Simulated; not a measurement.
# Magnetic order in a calculation of GdClO

GdClO, tetragonal, space group P4/nmm (No. 129). Collinear spins, LDA+U. Red arrows stand for moments up, blue ones for moments down; the arrows' direction in space is only a way to draw them. Other atoms are drawn small. Thin lines mark a cell that repeats in the calculation.

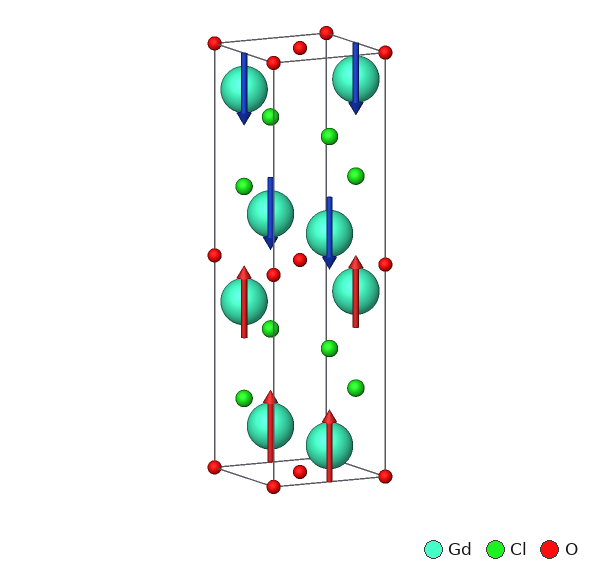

The Gd atoms carry 6.86 μB each, as the program attributes them to the atoms. Counted once each, as many moments point up as down, so the order is antiferromagnetic; the picture shows some atoms more than once. Seen from any one Gd atom, all four Gd at 3.61 Å are antiparallel; all four Gd at 3.94 Å are parallel; all four Gd at 5.22 Å are parallel. One run doesn't tell whether another order has a lower energy.

Measured cost: 6.4 s on 4 threads of AMD EPYC 7B13 (Zen 3), shared host (SCF, LDA+U, spin-polarised, GdClO, 12 atoms, k-mesh 6×6×2, cutoff 420 eV).
